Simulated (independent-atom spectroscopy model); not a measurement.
# Characterising ZrBr3 on paper

What would one expect for ZrBr3? Wanted: its attenuation of X-rays, its electron mean free paths, its thin-foil X-ray spectrum and its core-loss edges.

Program: independent-atom spectroscopy model, version 2. Model: independent atoms, textbook formulas over atomic cross sections; no chemical shifts or fine structure; level and line energies, yields and scattering factors come from tables. All values are calculated, but those marked as tabulated.

## 1. Composition and density

```
formula          : ZrBr3
density          : 4.221 g/cm³ (from a DFT-relaxed cell)
molar mass       : 330.94 g/mol
atoms per volume : 30.7 per nm³
```

| element | atoms (%) | mass (%) |
| --- | --- | --- |
| Zr | 25.0 | 27.6 |
| Br | 75.0 | 72.4 |

## 2. How far X-rays get

Model: mass attenuation by the mixture rule over the Elam, Ravel and Sieber tables (photoabsorption, coherent and incoherent scattering); narrow-beam half-value layer.

Input values:

```json
{
  "elements": ["Zr", "Br"],
  "counts": [1, 3],
  "density": 4.221,
  "photon_energy": [5, 8.048, 30, 40, 50, 58.6, 140.5, 511, 556.0, 642.0]
}
```

Units: density in g/cm³, photon_energy in keV.

Values from the result record (blanks as "-"):

```text
{
  "status": "converged",
  "mass_attenuation [cm^2/g]": [363.83, 101.11, 19.553, 8.8608, 4.7905, 3.0959, 0.35724, 0.083195, 0.079182, 0.072999],
  "half_value_layer [mm]": [0.0045135, 0.016241, 0.083982, 0.18533, 0.34279, 0.53043, 4.5967, 19.738, 20.739, 22.495],
  "photo_share [%]": [99.035, 97.57, 97.088, 95.345, 93.209, 91.006, 59.086, 6.4478, 5.4763, 4.1821],
  "coherent_share [%]": [0.95376, 2.3709, 2.3379, 3.3137, 4.2482, 5.0296, 9.3641, 3.3979, 3.0239, 2.4697],
  "incoherent_share [%]": [0.011447, 0.059108, 0.57393, 1.3413, 2.5432, 3.9643, 31.55, 90.154, 91.5, 93.348]
}
```

Linear coefficient and transmission through 1 mm:

| energy (keV) | μ/ρ (cm²/g) | μ (1/cm) | half-value layer (mm) | through 1 mm |
| --- | --- | --- | --- | --- |
| 5.000 | 364 | 1540 | 0.00451 | < 1e-13 |
| 8.048 | 101 | 427 | 0.0162 | < 1e-13 |
| 30.00 | 19.6 | 82.5 | 0.0840 | 2.6e-04 |
| 40.00 | 8.86 | 37.4 | 0.185 | 0.024 |
| 50.00 | 4.79 | 20.2 | 0.343 | 0.13 |
| 58.60 | 3.10 | 13.1 | 0.530 | 0.27 |
| 140.5 | 0.357 | 1.51 | 4.60 | 0.86 |
| 511.0 | 0.0832 | 0.351 | 19.7 | 0.97 |
| 556.0 | 0.0792 | 0.334 | 20.7 | 0.97 |
| 642.0 | 0.0730 | 0.308 | 22.5 | 0.97 |

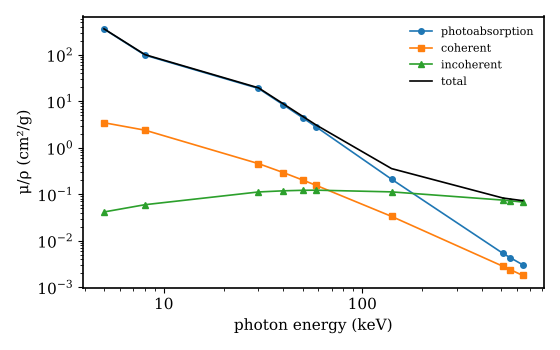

Mass attenuation by process at the energies asked; the lines only join the points, and edges between them don't show.

## 3. How far electrons travel

Model: electron mean free paths: inelastic by TPP-2M with the stated gap parameter, elastic and transport from Dirac partial-wave cross sections of free atoms, attenuation length as the inelastic path times 1 - 0.738 albedo.

Input values:

```json
{
  "elements": ["Zr", "Br"],
  "counts": [1, 3],
  "density": 4.221,
  "electron_energy": [100.0, 200.0, 448.0, 500.0, 1000.0, 2000.0, 3000.0, 8540.0],
  "valence_electrons": 25,
  "tpp_gap_parameter": 0.0
}
```

Units: density in g/cm³, electron_energy in eV, tpp_gap_parameter in eV.

Values from the result record (blanks as "-"):

```text
{
  "status": "converged",
  "inelastic [nm]": [0.52506, 0.73377, 1.2346, 1.3343, 2.2322, 3.8515, 5.3527, 12.826],
  "elastic [nm]": [0.46027, 0.66602, 0.99113, 1.0462, 1.5033, 2.2228, 2.8303, 5.5792],
  "transport [nm]": [1.7188, 1.9518, 3.4061, 3.7324, 7.9944, 19.647, 34.753, 169.0],
  "albedo": [0.234, 0.27323, 0.26604, 0.26334, 0.21828, 0.1639, 0.13347, 0.07054],
  "attenuation_length [nm]": [0.43439, 0.58581, 0.99221, 1.075, 1.8727, 3.3856, 4.8254, 12.159],
  "plasmon_energy [eV]": 16.262
}
```

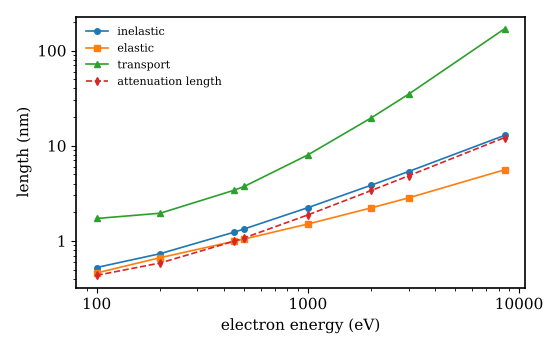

Mean free paths and the attenuation length against electron energy.

## 4. Thin-foil X-ray spectrum

Model: thin-foil X-ray emission: photons = atoms x relativistic binary-encounter-Bethe cross section (averaged denominator) with Coster-Kronig feeding x tabulated yield and branching; no absorption or detector response; main K, L (from Ca) and M (from Gd) lines over 0.5 percent, close pairs merged.

Input values:

```json
{
  "elements": ["Zr", "Br"],
  "counts": [1, 3],
  "density": 4.221,
  "beam_energy": 200.0,
  "range_end": 10
}
```

Units: density in g/cm³, beam_energy in keV, range_end in keV.

Values from the result record (blanks as "-"):

```text
{
  "status": "converged",
  "line_element": ["Br", "Br", "Br", "Br", "Br", "Br", "Zr", "Zr", "Zr", "Zr"],
  "line_name": ["Ll", "Ln", "La1+2", "Lb6", "Lb1", "Lb3+4", "Ll", "La1+2", "Lb1", "Lb3+4"],
  "line_energy [keV]": [1.2934, 1.3395, 1.4808, 1.5226, 1.5259, 1.5977, 1.792, 2.0421, 2.1243, 2.1961],
  "line_intensity [% of strongest]": [4.3075, 1.6321, 100.0, 0.50288, 42.988, 5.8036, 1.3208, 34.067, 14.069, 2.2406]
}
```

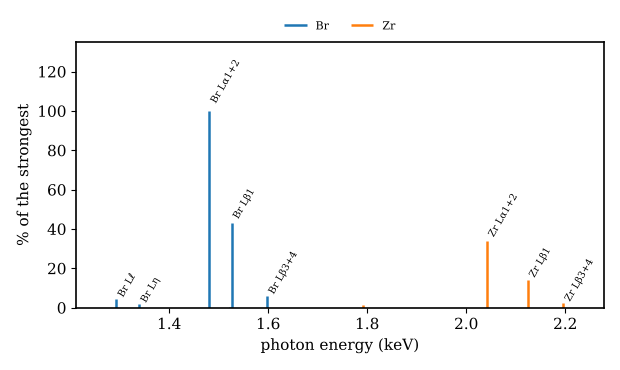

Stick spectrum (EDX), without widths or background.

## 5. EELS edges

Model: core-loss signal of a thin specimen = atoms x partial cross section (first Born, Dirac-Hartree-Slater continuum), each subshell from its own tabulated edge; single scattering, no white lines; K, p, d and f edges from 35 to 3200 eV, the lower partner alone where a pair is split widely.

Input values:

```json
{
  "elements": ["Zr", "Br"],
  "counts": [1, 3],
  "density": 4.221,
  "beam_energy": 200,
  "collection_angle": 10,
  "window": 50
}
```

Units: density in g/cm³, beam_energy in keV, collection_angle in mrad, window in eV.

Values from the result record (blanks as "-"):

```text
{
  "status": "converged",
  "edge_element": ["Br", "Zr", "Br", "Zr", "Br", "Zr"],
  "edge_name": ["M45", "M45", "M23", "M23", "L3", "L3"],
  "edge_energy [eV]": [69.0, 178.8, 182.0, 329.8, 1550.0, 2223.0],
  "edge_cross_section [b]": [42509.0, 14918.0, 3809.0, 1978.5, 101.58, 34.145],
  "edge_signal [% of strongest]": [100.0, 11.698, 8.9604, 1.5514, 0.23897, 0.026774]
}
```

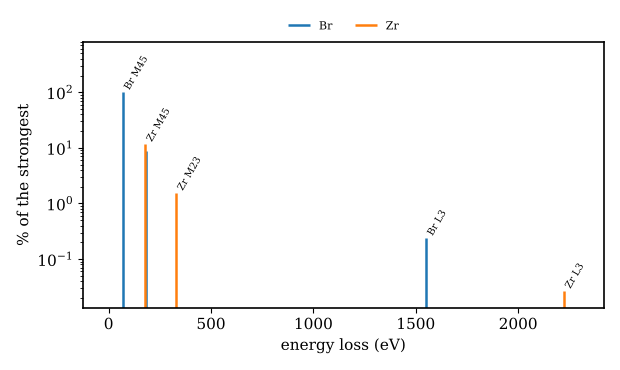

Stick spectrum (EELS), without widths or background.

## 6. What came out

| quantity | value |
| --- | --- |
| half-value layer at 5.000 and 642.0 keV | 0.00451 and 22.5 mm |
| inelastic path at 1000 eV | 2.23 nm |
| attenuation length there | 1.87 nm |
| free-electron plasmon energy | 16.3 eV |
| strongest thin-foil line | Br Lα1+2, 1.481 keV |
| strongest loss edge | Br M45, 69.00 eV |

What this shows: Compton scattering overtakes photoabsorption between 140.5 and 511.0 keV. Three attenuation lengths at 1000 eV make 5.6 nm, the depth that gives 95 % of the signal at normal exit. Above that the inelastic path grows about as energy to the power 0.82. With the gap parameter at zero the paths are too short if the compound is an insulator. In the thin-foil spectrum the strongest is Br Lα1+2 at 1.481 keV; Br gives 75 % of the summed signal with 75 % of the atoms. The strongest feature of the loss spectrum is Br M45 at 69.00 eV. With 75 % of the atoms, Br carries 89 % of the listed signal. Zr M45 and Br M23 lie only 3.2 eV apart and may overlap. These are estimates from free-atom data; close to edges a real sample differs.
